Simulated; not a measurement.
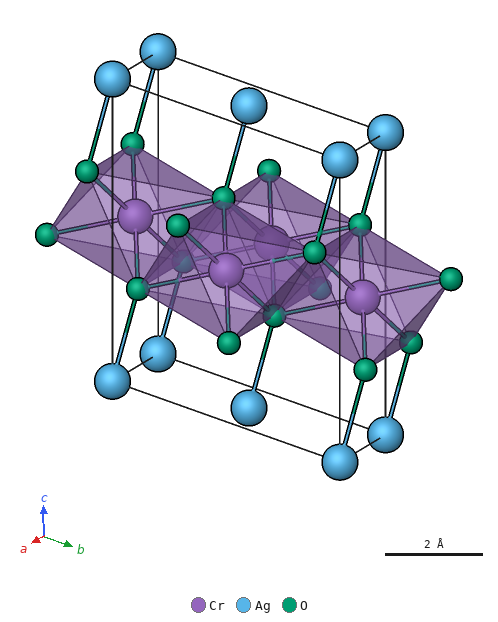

**Figure 1.** The structure (polyhedral view of the reduced cell, seen slightly off an axis; polyhedra are completed across the faces of the cell).

Run report: CrAgO2, single-point calculation (part 1 of 2)

CrAgO2 (R-3m, 8 atoms in the cell), computed with DFT PBE+U, scalar-relativistic, plane waves, PAW, Ueff = 3.7 eV on Cr d, spin-polarised.

The structure derives from an entry of the Crystallography Open Database. It belongs to a series of runs on one base structure; here: antiferromagnetic, doubled cell, propagation vector (0, 1/2, 1/2). Figures and captions count atoms from 1; the log counts them from 0 in places.

Input:
```yaml
crystal:
  lattice:
    - [1.4925009028, 0.861695798, 6.17]
    - [-1.4925009028, -0.861695798, 12.34]
    - [0.0, -3.446783192, 12.34]
  atoms:
    - { symbol: Cr, position: [0.5, 0.5, 0.0], spin: 3.0 }
    - { symbol: Ag, position: [0.0, 0.0, 0.0] }
    - { symbol: O, position: [0.1119, 0.1119, 0.0] }
    - { symbol: O, position: [0.8881, 0.8881, 0.0] }
    - { symbol: Cr, position: [0.5, 0.5, 0.5], spin: -3.0 }
    - { symbol: Ag, position: [0.0, 0.0, 0.5] }
    - { symbol: O, position: [0.1119, 0.1119, 0.5] }
    - { symbol: O, position: [0.8881, 0.8881, 0.5] }
basis:
  ecutwfc: 420
kpoints:
  mp_grid: { grid: [12, 12, 6] }
hamiltonian:
  xc: pbe
  hubbard: { sites: [{ species: Cr, l: d, u_eff: 3.7 }] }
scf:
  occupations: { method: gaussian, width: 0.02 }
output:
  forces: true
  stress: true
  eigenvalues: true
  populations: true
magnetization:
  spin_polarized: true
```

Run on 1 thread of Arm Neoverse V2, 24 GiB of memory available, shared host.

Launch command:
```bash
dft run input.yaml --threads 1 --pin off --max-ram 2560MiB --backend cpu --events-out ev --progress --plain --runs-dir out
```

The program's output:
```
basis.fft_grid_basis auto: the FFT boxes are laid along the combinations [[1, 0, 0], [0, 1, -1], [-2, 1, 0]] of the cell's own vectors, 6.406, 2.985 and 5.170 Å long. The dense box has 45×20×36 points. Along the cell's own vectors, as sized, it would have 45×90×90, 11.25 times as many. basis.fft_grid_basis: typed keeps the cell's own vectors: state it where this run's energies or levels are differenced outside the engine with another run's, or held beside a run that keeps those vectors.
Cr: projections on atomic orbitals take those of the free atom [Ne] 3s2 3p6 3d5 4s1, of charge +0.00 (hamiltonian.pseudopotentials.projection_atoms); the dataset's partial waves leave at most 7.0e-7 of an orbital's norm unspanned inside its sphere
Ag: projections on atomic orbitals take those of the free atom [Ar 3d10] 4s2 4p6 4d10 5s1, of charge +0.00 (hamiltonian.pseudopotentials.projection_atoms); the dataset's partial waves leave at most 1.2e-5 of an orbital's norm unspanned inside its sphere
O: projections on atomic orbitals take those of the free atom [He] 2s2 2p4, of charge +0.00 (hamiltonian.pseudopotentials.projection_atoms); the dataset's partial waves leave at most 1.9e-8 of an orbital's norm unspanned inside its sphere
Engine: dft, aarch64-unknown-linux-gnu
Pseudopotentials: kind: paw
Pseudopotential: Cr, paw, valence charge 14, recommended cutoff 420 eV (normal), Cr.paw
Pseudopotential: Ag, paw, valence charge 19, recommended cutoff 420 eV (normal), Ag.paw
Pseudopotential: O, paw, valence charge 6, recommended cutoff 420 eV (normal), O.paw
Functional definition: PBE
  parameter kappa = 0.804
  parameter beta = 0.06672455060314922
  exchange = pbe_x(kappa = kappa, mu = beta*pi^2/3)
  correlation = pbe_c(beta = beta)
Crystal: 8 atoms, lattice volume = 95.221 Å³
Basis set: ecut = 420 eV, 1859 PW (Γ), FFT grids on a1, a2−a3, −2a1+a2, exchange–correlation on 90×40×72 points (8 copies of the dense FFT grid, shifted against one another)
Bands: 58, of which v1, the nominal top of the filled ones, is band 45 counted from 1 (44 counted from 0)
Symmetry: 4 space group operations
Space group: P2/m (ITA 10), of the structure as read, at distance tolerance 4.6e-5 Å
Magnetic group: BNS 10.49 (UNI 56), of the structure as read, at distance tolerance 4.6e-5 Å
k-points: 260 of 864
Non-local potential: Cr, projectors of the file, l = 0: 3, l = 1: 2, l = 2: 3, l = 3: 1
Non-local potential: Ag, projectors of the file, l = 0: 3, l = 1: 2, l = 2: 2, l = 3: 1
Non-local potential: O, projectors of the file, l = 0: 2, l = 1: 2, l = 2: 1
PAW form: soft (Blöchl's): semilocal exchange-correlation on the pseudo side does not see the compensation charge
PAW one-centre angular grid: Cr, 590 points (default); XC on 64 Gauss nodes
PAW one-centre angular grid: Ag, 590 points (default); XC on 64 Gauss nodes
PAW one-centre angular grid: O, 110 points (default); XC on 64 Gauss nodes
Initial density: superposition of atomic densities (chi_scale 0.1, normalization cell, long waves kept (reshape's long-wave potential 0.55 eV rms))
Starting moments: Σ|m| = 6 μB on 2 of 8 sites
Starting magnetic order: antiferromagnet; a translation exchanges its spin sublattices: spin-degenerate at every k-point
Initial wavefunctions: pseudopotential atomic-orbital guess
Functional: x = pbe(κ = 0.804, μ = 0.2195149727645171), c = pbe(β = 0.06672455060314922)
SCF iter   1: F=—  HF=-24200.511086 eV  |F-HF|=—  |Δ(HF+E_count)|=         —  Δρ=4.24e-2 (↑4.24e-2 ↓4.24e-2)  dr2=5.86e0  dr2_m=5.87e-1  M=0.000 μB ∫|m|=6.411 μB  β_m=1.00  ethr=3.10e-3  ⟨swp⟩=4.6  Hψ=44803  notcnv=0  defer=517
preconditioner: auto → Resta (q_TF=auto, 2.703 Å⁻¹)  ε∞=7.5  [insulator: Δε(μ)=0.313 eV  Ē_g=11.366 eV  σ=0.020 eV  W_gap=1.00  n_scr=32 (ndim 8)  ℏωp=29.0 eV  f_vac=0.000  D(μ)=0.00/eV (n_scr^D=0)  ε∞_Penn≈7.5]
spin=Collinear: Resta preconditioning applied to the charge; magnetization (m = ρ↑ − ρ↓) channel mixes plain (no charge-response kernel on spin).
SCF iter   2: F=—  HF=-24201.776515 eV  |F-HF|=—  |Δ(HF+E_count)|=    1.27e0  Δρ=2.07e-2 (↑2.07e-2 ↓2.07e-2)  dr2=1.63e0  dr2_m=3.12e-2  M=0.000 μB ∫|m|=6.674 μB  β_m=1.00  ethr=3.10e-3  ⟨swp⟩=2.1  Hψ=27468  notcnv=0  defer=1644
SCF iter   3: F=—  HF=-24202.215637 eV  |F-HF|=—  |Δ(HF+E_count)|=   4.39e-1  Δρ=1.01e-2 (↑1.01e-2 ↓1.01e-2)  dr2=3.52e-1  dr2_m=3.52e-3  M=0.000 μB ∫|m|=6.693 μB  β_m=1.00  ethr=1.81e-3  ⟨swp⟩=2.0  Hψ=19478  notcnv=0  defer=1331
SCF iter   4: F=—  HF=-24202.481164 eV  |F-HF|=—  |Δ(HF+E_count)|=   2.66e-1  Δρ=4.57e-3 (↑4.57e-3 ↓4.57e-3)  dr2=4.73e-2  dr2_m=3.70e-4  M=0.000 μB ∫|m|=6.666 μB  β_m=1.00  ethr=3.91e-4  ⟨swp⟩=3.2  Hψ=30674  notcnv=0  defer=1119
SCF iter   5: F=—  HF=-24202.675006 eV  |F-HF|=—  |Δ(HF+E_count)|=   1.94e-1  Δρ=2.65e-3 (↑2.65e-3 ↓2.65e-3)  dr2=1.57e-2  dr2_m=2.38e-3  M=0.000 μB ∫|m|=6.575 μB  β_m=0.30  ethr=5.26e-5  ⟨swp⟩=2.4  Hψ=23488  notcnv=0  defer=1114
SCF iter   6: F=—  HF=-24202.782691 eV  |F-HF|=—  |Δ(HF+E_count)|=   1.08e-1  Δρ=2.15e-3 (↑2.15e-3 ↓2.15e-3)  dr2=6.49e-3  dr2_m=2.86e-3  M=0.000 μB ∫|m|=6.530 μB  β_m=0.30  ethr=1.74e-5  ⟨swp⟩=2.8  Hψ=25649  notcnv=0  defer=1114
SCF iter   7: F=—  HF=-24202.842625 eV  |F-HF|=—  |Δ(HF+E_count)|=   5.99e-2  Δρ=1.97e-3 (↑1.97e-3 ↓1.97e-3)  dr2=5.64e-3  dr2_m=1.99e-3  M=0.000 μB ∫|m|=6.503 μB  β_m=0.30  ethr=7.21e-6  ⟨swp⟩=2.1  Hψ=29777  notcnv=0  defer=1107
SCF iter   8: F=—  HF=-24202.873228 eV  |F-HF|=—  |Δ(HF+E_count)|=   3.06e-2  Δρ=1.92e-3 (↑1.92e-3 ↓1.92e-3)  dr2=5.04e-4  dr2_m=3.10e-3  M=0.000 μB ∫|m|=6.461 μB  β_m=0.30  ethr=6.26e-6  ⟨swp⟩=2.0  Hψ=18345  notcnv=0  defer=1107
SCF iter   9: F=—  HF=-24202.892275 eV  |F-HF|=—  |Δ(HF+E_count)|=   1.90e-2  Δρ=2.03e-3 (↑2.03e-3 ↓2.03e-3)  dr2=2.28e-3  dr2_m=3.10e-3  M=0.000 μB ∫|m|=6.429 μB  β_m=0.30  ethr=5.60e-7  ⟨swp⟩=2.3  Hψ=22347  notcnv=0  defer=1107
SCF iter  10: F=—  HF=-24202.903019 eV  |F-HF|=—  |Δ(HF+E_count)|=   1.07e-2  Δρ=1.72e-3 (↑1.72e-3 ↓1.72e-3)  dr2=8.63e-4  dr2_m=2.42e-3  M=0.000 μB ∫|m|=6.407 μB  β_m=0.30  ethr=5.60e-7  ⟨swp⟩=2.0  Hψ=24566  notcnv=0  defer=1107
SCF iter  11: F=—  HF=-24202.909410 eV  |F-HF|=—  |Δ(HF+E_count)|=   6.39e-3  Δρ=1.57e-3 (↑1.57e-3 ↓1.57e-3)  dr2=1.07e-3  dr2_m=1.95e-3  M=0.000 μB ∫|m|=6.388 μB  β_m=0.30  ethr=5.60e-7  ⟨swp⟩=2.0  Hψ=15635  notcnv=0  defer=1107
SCF iter  12: F=—  HF=-24202.912966 eV  |F-HF|=—  |Δ(HF+E_count)|=   3.56e-3  Δρ=1.21e-3 (↑1.21e-3 ↓1.21e-3)  dr2=6.93e-6  dr2_m=1.27e-3  M=0.000 μB ∫|m|=6.375 μB  β_m=0.30  ethr=5.60e-7  ⟨swp⟩=2.0  Hψ=25347  notcnv=0  defer=1107
SCF iter  13: F=—  HF=-24202.915178 eV  |F-HF|=—  |Δ(HF+E_count)|=   2.21e-3  Δρ=1.04e-3 (↑1.04e-3 ↓1.04e-3)  dr2=2.88e-5  dr2_m=9.41e-4  M=0.000 μB ∫|m|=6.362 μB  β_m=0.30  ethr=7.70e-9  ⟨swp⟩=2.9  Hψ=26851  notcnv=0  defer=1107
SCF iter  14: F=—  HF=-24202.916544 eV  |F-HF|=—  |Δ(HF+E_count)|=   1.37e-3  Δρ=9.54e-4 (↑9.54e-4 ↓9.54e-4)  dr2=9.64e-5  dr2_m=7.76e-4  M=0.000 μB ∫|m|=6.351 μB  β_m=0.30  ethr=7.70e-9  ⟨swp⟩=2.5  Hψ=25381  notcnv=0  defer=1107
SCF iter  15: F=—  HF=-24202.917386 eV  |F-HF|=—  |Δ(HF+E_count)|=   8.42e-4  Δρ=7.68e-4 (↑7.68e-4 ↓7.68e-4)  dr2=7.25e-6  dr2_m=5.14e-4  M=0.000 μB ∫|m|=6.343 μB  β_m=0.30  ethr=7.70e-9  ⟨swp⟩=3.0  Hψ=27048  notcnv=0  defer=1107
Mixer restart at iter 15: flushing history
spin-set hold released at iteration 15 (site moments contracting): the magnetisation degrees of freedom join the quasi-Newton model from the next iteration; the mixer history was flushed
SCF iter  16: F=—  HF=-24202.917914 eV  |F-HF|=—  |Δ(HF+E_count)|=   5.27e-4  Δρ=6.71e-4 (↑6.71e-4 ↓6.71e-4)  dr2=7.96e-6  dr2_m=3.91e-4  M=0.000 μB ∫|m|=6.335 μB  β_m=0.52  ethr=7.70e-9  ⟨swp⟩=2.0  Hψ=25170  notcnv=0  defer=1107
SCF iter  17: F=—  HF=-24202.918837 eV  |F-HF|=—  |Δ(HF+E_count)|=   9.23e-4  Δρ=2.90e-4 (↑2.90e-4 ↓2.90e-4)  dr2=1.38e-4  dr2_m=3.15e-5  M=0.000 μB ∫|m|=6.314 μB  β_m=0.53  ethr=7.70e-9  ⟨swp⟩=3.0  Hψ=34015  notcnv=0  defer=1107
SCF iter  18: F=—  HF=-24202.918867 eV  |F-HF|=—  |Δ(HF+E_count)|=   2.97e-5  Δρ=5.95e-5 (↑5.95e-5 ↓5.95e-5)  dr2=2.34e-6  dr2_m=2.69e-6  M=0.000 μB ∫|m|=6.304 μB  β_m=0.74  ethr=7.70e-9  ⟨swp⟩=2.8  Hψ=25538  notcnv=0  defer=1107
SCF iter  19: F=—  HF=-24202.918872 eV  |F-HF|=—  |Δ(HF+E_count)|=   5.44e-6  Δρ=1.56e-5 (↑1.56e-5 ↓1.56e-5)  dr2=4.80e-7  dr2_m=7.48e-8  M=0.000 μB ∫|m|=6.304 μB  β_m=0.87  ethr=2.60e-9  ⟨swp⟩=2.0  Hψ=24934  notcnv=0  defer=1107
iter 20 met the thresholds in force, and the SCF goes on: an eigenvalue changes by 12.97 meV, over its tolerance of 10.00 meV (output.eigenvalues, Limitations)
SCF iter  20: F=-24202.918872 eV  HF=-24202.918872 eV  |F-HF|=8.44e-8  |Δ(HF+E_count)|=   1.12e-7  Δρ=5.50e-6 (↑5.50e-6 ↓5.50e-6)  dr2=9.33e-8  dr2_m=6.50e-9  M=0.000 μB ∫|m|=6.304 μB  β_m=0.88  ethr=1.11e-10  ⟨swp⟩=9.2  Hψ=62763  notcnv=0
iter 21 met the thresholds in force, and the SCF goes on: an eigenvalue changes by 12.97 meV, over its tolerance of 10.00 meV (output.eigenvalues, Limitations)
SCF iter  21: F=-24202.918872 eV  HF=-24202.918872 eV  |F-HF|=7.97e-9  |Δ(HF+E_count)|=   1.25e-8  Δρ=2.16e-6 (↑2.16e-6 ↓2.16e-6)  dr2=9.90e-9  dr2_m=9.72e-10  M=0.000 μB ∫|m|=6.304 μB  β_m=0.80  ethr=1.04e-10  ⟨swp⟩=2.0  Hψ=45257  notcnv=0
SCF iter  22: F=-24202.918872 eV  HF=-24202.918872 eV  |F-HF|=2.36e-10  |Δ(HF+E_count)|=   1.47e-9  Δρ=6.52e-7 (↑6.52e-7 ↓6.52e-7)  dr2=7.41e-10  dr2_m=1.59e-10  M=0.000 μB ∫|m|=6.304 μB  ethr=1.10e-11  ⟨swp⟩=1.1  Hψ=40773  notcnv=0
SCF 1 converged in 22 iterations: F = -24202.918872 eV  dr2 = 7.41e-10
  greatest PAW one-centre occupation: 1.000 electrons in one spin orbital (limit 2), on the Ag atom at site 5 (counted from 0), in its partial waves of l = 0
```

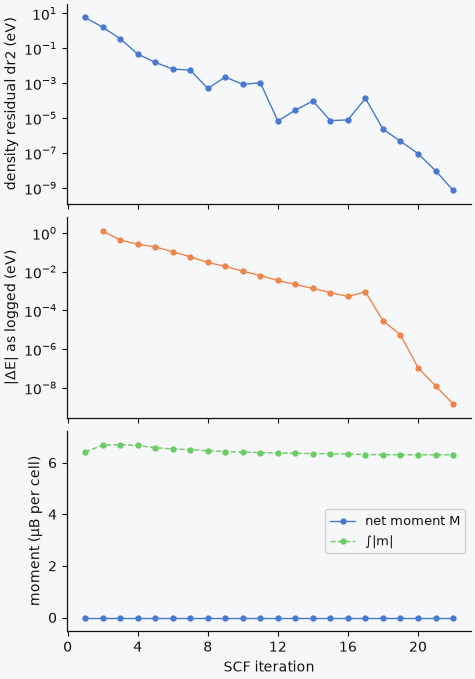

**Figure 2.** Convergence of the self-consistent field: density residual dr2, size of the energy change and magnetic moment against the SCF iteration. The residual falls unevenly and jumps up by a factor of two or more 4 times on the way down. The net moment stays at 0.0 μB per cell.

Time and hardware: the PBE+U single point behind this (8 atoms in its input) took 3.5 min of wall time on one thread of Arm Neoverse V2. The machine was shared, and the program was a development build.
